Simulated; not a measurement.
# GaN: biaxial against axial strain

Aim: for GaN, strain the cell in the xy plane and along z independently.

Method: DFT PBE, scalar-relativistic, plane waves, PAW.

### Step 1. The system as given

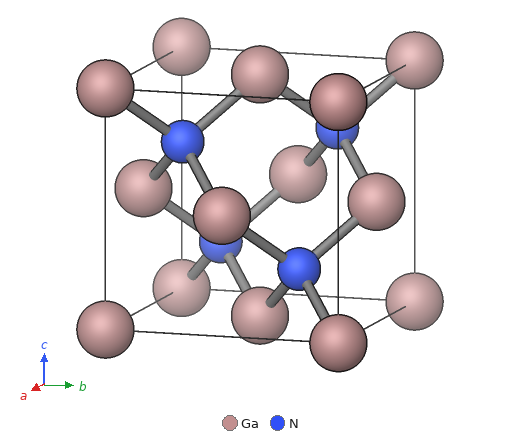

Start, viewed slightly off an axis; gallium pink, nitrogen blue. Atoms on the faces are drawn again on the opposite ones. The cell drawn here is the conventional one.

Coordinates:

```xyz
2
Lattice="0.0000 2.2535 2.2535 2.2535 0.0000 2.2535 2.2535 2.2535 0.0000" Properties=species:S:1:pos:R:3 pbc="T T T"
Ga    0.0000    0.0000    0.0000
N     3.3803    3.3803    3.3803
```

It goes back to an entry of the Materials Project.

No relaxation comes first: the listed cell is the starting point.

### Step 2. The reference cell

Reference values: F = -4167.8981 eV; pressure 5.03 GPa; largest force 0.000 eV/Å; gap on the mesh 1.72 eV. It was computed beforehand with the settings of the runs below.

### Step 3. The scan: biaxial against axial strain

The cell is strained by p along both x and y and by q along z, with fractional coordinates fixed.

### Step 4. At p = -0.080, q = -0.080

input.yaml reads:

```yaml
crystal:
  lattice:
    - [0.0, 2.0732205589, 2.0732205589]
    - [2.0732205589, 0.0, 2.0732205589]
    - [2.0732205589, 2.0732205589, 0.0]
  atoms:
    - { symbol: Ga, position: [0.0, 0.0, 0.0] }
    - { symbol: "N", position: [0.75, 0.75, 0.75] }
basis:
  ecutwfc: 420
kpoints:
  mp_grid: { grid: [10, 10, 10] }
hamiltonian:
  xc: pbe
scf:
  occupations: { method: gaussian, width: 0.05 }
output:
  forces: true
  stress: true
  eigenvalues: true
```

Run with:

```bash
> dft run input.yaml --threads 1 --pin off --max-ram 2560MiB --backend cpu --events-out ev --progress --plain --runs-dir out
```

The log of the run, cut to the lines that bear on the results:

```text
Warning: RAYON_NUM_THREADS=1 ignored (pool sized by the plan → 1); use --threads N
[...]
Pseudopotentials: kind: paw
Pseudopotential: Ga, paw, valence charge 13, recommended cutoff 420 eV (normal), Ga.paw
Pseudopotential: N, paw, valence charge 5, recommended cutoff 420 eV (normal), N.paw
Functional definition: PBE
[...]
Crystal: 2 atoms, lattice volume = 17.822 Å³
Basis set: ecut = 420 eV, 339 PW (Γ), exchange–correlation on 40×40×40 points (8 copies of the dense FFT grid, shifted against one another)
Bands: 13, of which v1, the nominal top of the filled ones, is band 9 counted from 1 (8 counted from 0)
Symmetry: 24 space group operations
Space group: F-43m (ITA 216), of the structure as read, at distance tolerance 2.6e-5 Å
[...]
SCF converged after 6 iterations
Free energy (F): -4166.692744 eV
[...]
E sigma→0 (E₀):  -4166.692744 eV
Fermi energy:    15.669628 eV
[...]
--- Forces (eV/Å), atoms counted from 1 ---
  atom   1  Ga    -0.00000000    -0.00000000     0.00000000
  atom   2  N      0.00000000     0.00000000    -0.00000000
[...]
--- Stress (GPa, compression-positive) ---
       87.244486      -0.000000      -0.000000
       -0.000000      87.244486       0.000000
       -0.000000       0.000000      87.244486
  P = ⅓ Tr σ = 87.2445 GPa (872.445 kbar)
--- Band table (eV; the first three rows and the last of 47) ---
  k-point 0: bands = ["-4.4014", "-0.0403", "-0.0403", "-0.0403", "0.6239", "0.6239", "14.0239", "14.0239", "14.0239", "17.3146", "25.9311", "25.9311", "25.9311"]
[...]
```

Run time: 1.5 s. Hardware: 1 thread of Intel Xeon Platinum 8375C at 2.90GHz (Ice Lake), shared host; peak memory 0.33 GiB.

### Step 5. At p = -0.080, q = 0.000

input.yaml: that of step 4 with these lines changed.

```diff
@@ -2,4 +2,4 @@
   lattice:
-    - [0.0, 2.0732205589, 2.0732205589]
-    - [2.0732205589, 0.0, 2.0732205589]
+    - [0.0, 2.0732205589, 2.2535006075]
+    - [2.0732205589, 0.0, 2.2535006075]
     - [2.0732205589, 2.0732205589, 0.0]
```

Run with:

```bash
> dft run input.yaml --threads 1 --pin off --max-ram 2560MiB --backend cpu --events-out ev --progress --plain --runs-dir out
```

The log of the run, cut to the lines that bear on the results:

```text
[...]
SCF converged after 6 iterations
Free energy (F): -4167.319604 eV
[...]
E sigma→0 (E₀):  -4167.319604 eV
Fermi energy:    13.892525 eV
[...]
--- Forces (eV/Å), atoms counted from 1 ---
  atom   1  Ga    -0.00000000     0.00000000     0.00000000
  atom   2  N      0.00000000    -0.00000000    -0.00000000
[...]
--- Stress (GPa, compression-positive) ---
       53.636110       0.000000      -0.000000
       -0.000000      53.636110       0.000000
       -0.000000       0.000000      43.322303
  P = ⅓ Tr σ = 50.1982 GPa (501.982 kbar)
--- Band table (eV; the first three rows and the last of 102) ---
  k-point 0: bands = ["-5.0633", "-1.4443", "-1.3184", "-1.3184", "-0.8659", "-0.8329", "12.0969", "12.5896", "12.5896", "15.1948", "23.7956", "23.7956", "23.9828"]
[...]
```

It took 2.6 s on 1 thread of Intel Xeon Platinum 8375C at 2.90GHz (Ice Lake), shared host; peak memory 0.36 GiB.

### Step 6. At p = -0.080, q = 0.080

input.yaml: that of step 5 with these lines changed.

```diff
@@ -2,4 +2,4 @@
   lattice:
-    - [0.0, 2.0732205589, 2.2535006075]
-    - [2.0732205589, 0.0, 2.2535006075]
+    - [0.0, 2.0732205589, 2.4337806561]
+    - [2.0732205589, 0.0, 2.4337806561]
     - [2.0732205589, 2.0732205589, 0.0]
```

Run with:

```bash
> dft run input.yaml --threads 1 --pin off --max-ram 2560MiB --backend cpu --events-out ev --progress --plain --runs-dir out
```

The log of the run, cut to the lines that bear on the results:

```text
Warning: RAYON_NUM_THREADS=1 ignored (pool sized by the plan → 1); use --threads N
[...]
[... 4 set-up lines as earlier in the session ...]
[...]
Crystal: 2 atoms, lattice volume = 20.922 Å³
[...]
  atom   1  Ga    -0.00000000     0.00000000    -0.00000000
  atom   2  N      0.00000000     0.00000000    -0.00000000
[...]
--- Stress (GPa, compression-positive) ---
       32.957017       0.000000       0.000000
        0.000000      32.957017       0.000000
        0.000000       0.000000       5.550222
  P = ⅓ Tr σ = 23.8214 GPa (238.214 kbar)
--- Band table (eV; the first three rows and the last of 102) ---
  k-point 0: bands = ["-5.5996", "-2.7158", "-2.4891", "-2.4891", "-2.1998", "-2.1698", "10.3775", "11.4289", "11.4289", "13.2655", "22.0165", "22.0165", "22.3673"]
[...]
```

Run time: 2.3 s. Hardware: 1 thread of Intel Xeon Platinum 8375C at 2.90GHz (Ice Lake), shared host; peak memory 0.37 GiB.

### Step 7. Point p = 0.000, q = -0.080

input.yaml: that of step 6 with these lines changed.

```diff
@@ -2,5 +2,5 @@
   lattice:
-    - [0.0, 2.0732205589, 2.4337806561]
-    - [2.0732205589, 0.0, 2.4337806561]
-    - [2.0732205589, 2.0732205589, 0.0]
+    - [0.0, 2.2535006075, 2.0732205589]
+    - [2.2535006075, 0.0, 2.0732205589]
+    - [2.2535006075, 2.2535006075, 0.0]
   atoms:
```

Run with:

```bash
> dft run input.yaml --threads 1 --pin off --max-ram 2560MiB --backend cpu --events-out ev --progress --plain --runs-dir out
```

The log of the run, cut to the lines that bear on the results:

```text
[...]
SCF converged after 6 iterations
Free energy (F): -4167.710059 eV
[...]
E sigma→0 (E₀):  -4167.710059 eV
Fermi energy:    12.209814 eV
[...]
--- Forces (eV/Å), atoms counted from 1 ---
  atom   1  Ga     0.00000000     0.00000000    -0.00000000
  atom   2  N     -0.00000000    -0.00000000    -0.00000000
[...]
--- Stress (GPa, compression-positive) ---
       21.299909      -0.000000      -0.000000
        0.000000      21.299909      -0.000000
       -0.000000      -0.000000      28.342863
  P = ⅓ Tr σ = 23.6476 GPa (236.476 kbar)
--- Band table (eV; the first three rows and the last of 102) ---
  k-point 0: bands = ["-5.6887", "-2.6560", "-2.6560", "-2.5644", "-2.2350", "-2.2171", "10.8610", "10.8610", "11.2027", "13.2170", "21.7289", "21.9429", "21.9429"]
[...]
```

It took 2 s on 1 thread of Intel Xeon Platinum 8375C at 2.90GHz (Ice Lake), shared host; peak memory 0.37 GiB.

### Step 8. p = 0.000, q = 0.080

input.yaml: that of step 7 with these lines changed.

```diff
@@ -2,4 +2,4 @@
   lattice:
-    - [0.0, 2.2535006075, 2.0732205589]
-    - [2.2535006075, 0.0, 2.0732205589]
+    - [0.0, 2.2535006075, 2.4337806561]
+    - [2.2535006075, 0.0, 2.4337806561]
     - [2.2535006075, 2.2535006075, 0.0]
@@ -20 +20,5 @@
   eigenvalues: true
+  write_density: true
+  write_potential: true
+  elf: true
+  volumetric_format: npy
```

Run with:

```bash
> dft run input.yaml --threads 1 --pin off --max-ram 2560MiB --backend cpu --events-out ev --progress --plain --runs-dir out
```

The log of the run:

```text
[... 32 lines left out ...]
SCF 1 converged in 6 iterations: F = -4167.836155 eV  dr2 = 2.84e-9
SCF converged after 6 iterations
Free energy (F): -4167.836155 eV
Harris-Foulkes:  -4167.836155 eV  (|F-HF|=2.42e-9)
Internal energy: -4167.836155 eV  (E = F + TS)
E sigma→0 (E₀):  -4167.836155 eV
Fermi energy:    9.192331 eV
--- Per-component energies (eV) ---
  E_band       = -23.860828
  E_kinetic    = 243.968784
  E_local      = -2007.831890  (includes V_loc(G=0)·N_el)
  E_nonlocal   = 474.113851
  E_hartree    = 918.131353
  E_xc         = -127.657348
  E_vxc        = -132.609782  (∫ρ·V_xc dr)
  E_paw        = -2120.413459  (= ΣΔE_a)
  E_vpaw       = -437.762568  (= ΣTr[D̂ρ^β])
  E_aug_tail   = -0.000004  (compensation charges beyond the density's cutoff)
  E_ewald      = -1548.147442
  E_smearing   = -0.000000  (= −TS)
  E_closure    = 0.000000  (closes the sum)
  Σ components = -4167.836155   (vs F -4167.836155, Δ=0.00e0)
--- Forces (eV/Å), atoms counted from 1 ---
  atom   1  Ga    -0.00000000    -0.00000000    -0.00000000
  atom   2  N      0.00000000    -0.00000000     0.00000000
  max |Σ_I F_I| component: 2.78e-17 eV/Å
--- Stress (GPa, compression-positive) ---
       -4.158566       0.000000       0.000000
        0.000000      -4.158566       0.000000
        0.000000       0.000000     -15.366938
  P = ⅓ Tr σ = -7.8947 GPa (-78.947 kbar)
--- Band table (eV; the first three rows and the last of 102) ---
  k-point 0: bands = ["-6.7694", "-4.9771", "-4.8996", "-4.8996", "-4.6864", "-4.6787", "8.2647", "8.6582", "8.6582", "9.7249", "18.3222", "18.3222", "18.5276"]
  k-point 1: bands = ["-6.6789", "-4.9559", "-4.8894", "-4.8650", "-4.6889", "-4.6766", "7.3605", "8.3023", "8.5785", "10.6650", "17.7700", "18.5077", "18.6543"]
  k-point 2: bands = ["-6.4647", "-4.9196", "-4.8655", "-4.7145", "-4.6920", "-4.6465", "5.6752", "8.0110", "8.3838", "11.7166", "16.9377", "18.7804", "18.8982"]
  k-point 101: bands = ["-6.0454", "-4.8202", "-4.6818", "-4.6818", "-4.6429", "-3.1979", "2.1945", "6.4671", "6.4671", "12.1965", "15.4123", "19.1538", "21.9050"]
```

Wall time 3 s (1 thread of Intel Xeon Platinum 8375C at 2.90GHz (Ice Lake), shared host); peak memory 0.38 GiB.

The maps below are laid out on this run's own conventional cell (a, b, c = 3.187, 3.187, 4.868 Å).

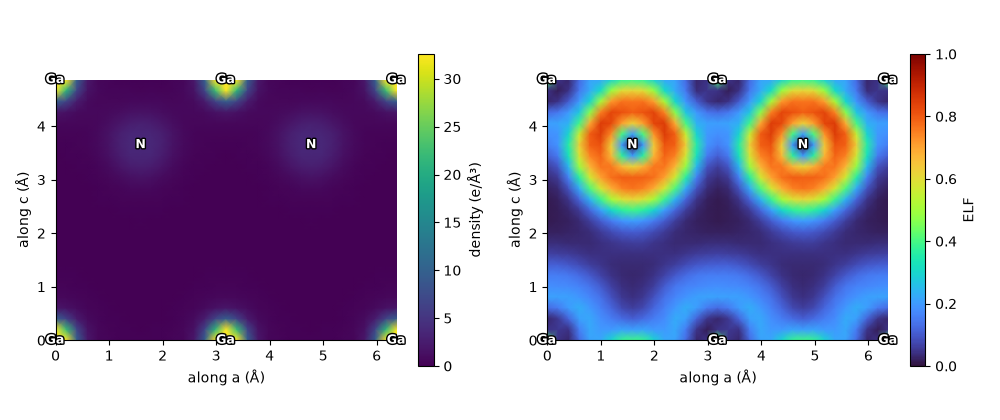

Density (left) and ELF (right) in a lattice plane of the grid's cell (edges 3.19 and 4.87 Å, at 0.000 of the third edge), which holds Ga and N. Only atoms in the plane are labelled; the density scale stops at 32.58 e/Å³. Both are smooth fields of the valence electrons: close to the nuclei they are not physical.

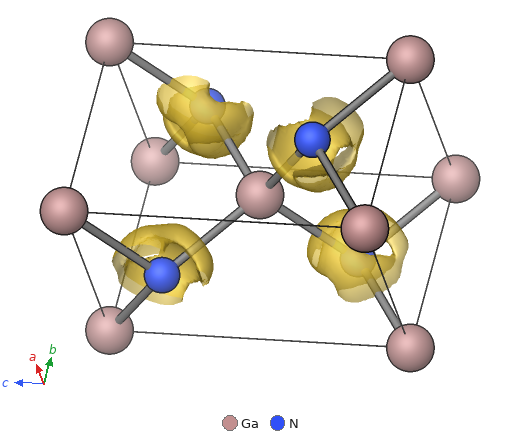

Surface of ELF = 0.79, drawn in one cell.

The highest ELF values outside the cores: 0.85 in the shell around N, 0.6 Å from N; 0.85 on the N–Ga line, 0.7 Å from N.

### Step 9. p = 0.080, q = -0.080

input.yaml reads:

```yaml
crystal:
  lattice:
    - [0.0, 2.4337806561, 2.0732205589]
    - [2.4337806561, 0.0, 2.0732205589]
    - [2.4337806561, 2.4337806561, 0.0]
  atoms:
    - { symbol: Ga, position: [0.0, 0.0, 0.0] }
    - { symbol: "N", position: [0.75, 0.75, 0.75] }
basis:
  ecutwfc: 420
kpoints:
  mp_grid: { grid: [10, 10, 10] }
hamiltonian:
  xc: pbe
scf:
  occupations: { method: gaussian, width: 0.05 }
output:
  forces: true
  stress: true
  eigenvalues: true
```

Run with:

```bash
> dft run input.yaml --threads 1 --pin off --max-ram 2560MiB --backend cpu --events-out ev --progress --plain --runs-dir out
```

The log of the run, cut to the lines that bear on the results:

```text
Warning: RAYON_NUM_THREADS=1 ignored (pool sized by the plan → 1); use --threads N
[...]
[... 4 set-up lines as earlier in the session ...]
[...]
Crystal: 2 atoms, lattice volume = 24.561 Å³
[...]
  atom   1  Ga    -0.00000000     0.00000000     0.00000000
  atom   2  N      0.00000000     0.00000000     0.00000000
[...]
--- Stress (GPa, compression-positive) ---
      -12.971550       0.000000       0.000000
        0.000000     -12.971550       0.000000
        0.000000       0.000000       1.580662
  P = ⅓ Tr σ = -8.1208 GPa (-81.208 kbar)
--- Band table (eV; the first three rows and the last of 102) ---
  k-point 0: bands = ["-6.6952", "-4.8981", "-4.8981", "-4.7722", "-4.6255", "-4.6240", "8.4370", "8.4370", "8.9823", "9.8108", "18.3513", "18.8129", "18.8129"]
[...]
```

Run time: 2.4 s. Hardware: 1 thread of Intel Xeon Platinum 8375C at 2.90GHz (Ice Lake), shared host; peak memory 0.36 GiB.

### Step 10. p = 0.080, q = 0.000

input.yaml: that of step 9 with these lines changed.

```diff
@@ -2,4 +2,4 @@
   lattice:
-    - [0.0, 2.4337806561, 2.0732205589]
-    - [2.4337806561, 0.0, 2.0732205589]
+    - [0.0, 2.4337806561, 2.2535006075]
+    - [2.4337806561, 0.0, 2.2535006075]
     - [2.4337806561, 2.4337806561, 0.0]
```

Run with:

```bash
> dft run input.yaml --threads 1 --pin off --max-ram 2560MiB --backend cpu --events-out ev --progress --plain --runs-dir out
```

The log of the run, cut to the lines that bear on the results:

```text
[...]
SCF converged after 6 iterations
Free energy (F): -4167.688695 eV
[...]
E sigma→0 (E₀):  -4167.688695 eV
Fermi energy:    7.946681 eV
[...]
--- Forces (eV/Å), atoms counted from 1 ---
  atom   1  Ga    -0.00000000    -0.00000000     0.00000000
  atom   2  N      0.00000000    -0.00000000     0.00000000
[...]
--- Stress (GPa, compression-positive) ---
      -19.353367       0.000000       0.000000
        0.000000     -19.353367       0.000000
       -0.000000       0.000000     -11.021146
  P = ⅓ Tr σ = -16.5760 GPa (-165.760 kbar)
--- Band table (eV; the first three rows and the last of 102) ---
  k-point 0: bands = ["-7.2424", "-5.9752", "-5.9752", "-5.9160", "-5.7708", "-5.7631", "7.3961", "7.3961", "7.6829", "8.2105", "16.7337", "16.9617", "16.9617"]
[...]
```

Run time: 2.5 s. Hardware: 1 thread of Intel Xeon Platinum 8375C at 2.90GHz (Ice Lake), shared host; peak memory 0.38 GiB.

### Step 11. At p = 0.080, q = 0.080

input.yaml: that of step 10 with these lines changed.

```diff
@@ -2,4 +2,4 @@
   lattice:
-    - [0.0, 2.4337806561, 2.2535006075]
-    - [2.4337806561, 0.0, 2.2535006075]
+    - [0.0, 2.4337806561, 2.4337806561]
+    - [2.4337806561, 0.0, 2.4337806561]
     - [2.4337806561, 2.4337806561, 0.0]
```

Run with:

```bash
> dft run input.yaml --threads 1 --pin off --max-ram 2560MiB --backend cpu --events-out ev --progress --plain --runs-dir out
```

The log of the run, cut to the lines that bear on the results:

```text
[...]
SCF converged after 6 iterations
Free energy (F): -4167.466452 eV
[...]
E sigma→0 (E₀):  -4167.466452 eV
Entropy (-TS):   -0.000000 eV (-0.000 meV/atom)
Fermi energy:    6.675722 eV
[...]
--- Forces (eV/Å), atoms counted from 1 ---
  atom   1  Ga    -0.00000000     0.00000000    -0.00000000
  atom   2  N      0.00000000    -0.00000000    -0.00000000
[...]
--- Stress (GPa, compression-positive) ---
      -22.055740       0.000000      -0.000000
       -0.000000     -22.055740       0.000000
       -0.000000       0.000000     -22.055740
  P = ⅓ Tr σ = -22.0557 GPa (-220.557 kbar)
--- Band table (eV; the first three rows and the last of 47) ---
  k-point 0: bands = ["-7.6991", "-6.9298", "-6.9298", "-6.9298", "-6.7829", "-6.7829", "6.5351", "6.5351", "6.5351", "6.8068", "15.4397", "15.4397", "15.4397"]
[...]
```

It took 1.6 s on 1 thread of Intel Xeon Platinum 8375C at 2.90GHz (Ice Lake), shared host; peak memory 0.35 GiB.

### Step 12. Point p = -0.080, q = -0.040

input.yaml: that of step 11 with these lines changed.

```diff
@@ -2,5 +2,5 @@
   lattice:
-    - [0.0, 2.4337806561, 2.4337806561]
-    - [2.4337806561, 0.0, 2.4337806561]
-    - [2.4337806561, 2.4337806561, 0.0]
+    - [0.0, 2.0732205589, 2.1633605832]
+    - [2.0732205589, 0.0, 2.1633605832]
+    - [2.0732205589, 2.0732205589, 0.0]
   atoms:
```

Run with:

```bash
> dft run input.yaml --threads 1 --pin off --max-ram 2560MiB --backend cpu --events-out ev --progress --plain --runs-dir out
```

The log of the run, cut to the lines that bear on the results:

```text
[...]
SCF converged after 6 iterations
Free energy (F): -4167.059350 eV
[...]
E sigma→0 (E₀):  -4167.059350 eV
Fermi energy:    14.746132 eV
[...]
--- Forces (eV/Å), atoms counted from 1 ---
  atom   1  Ga    -0.00000000    -0.00000000     0.00000000
  atom   2  N      0.00000000     0.00000000     0.00000000
[...]
--- Stress (GPa, compression-positive) ---
       68.508356       0.000000      -0.000000
        0.000000      68.508356       0.000000
       -0.000000       0.000000      64.561430
  P = ⅓ Tr σ = 67.1927 GPa (671.927 kbar)
--- Band table (eV; the first three rows and the last of 102) ---
  k-point 0: bands = ["-4.7499", "-0.7618", "-0.6957", "-0.6957", "-0.1432", "-0.1211", "13.0340", "13.2697", "13.2697", "16.2219", "24.8122", "24.8122", "24.9041"]
[...]
```

It took 2.9 s on 1 thread of Intel Xeon Platinum 8375C at 2.90GHz (Ice Lake), shared host; peak memory 0.36 GiB.

(Continued in part 2 of 3.)
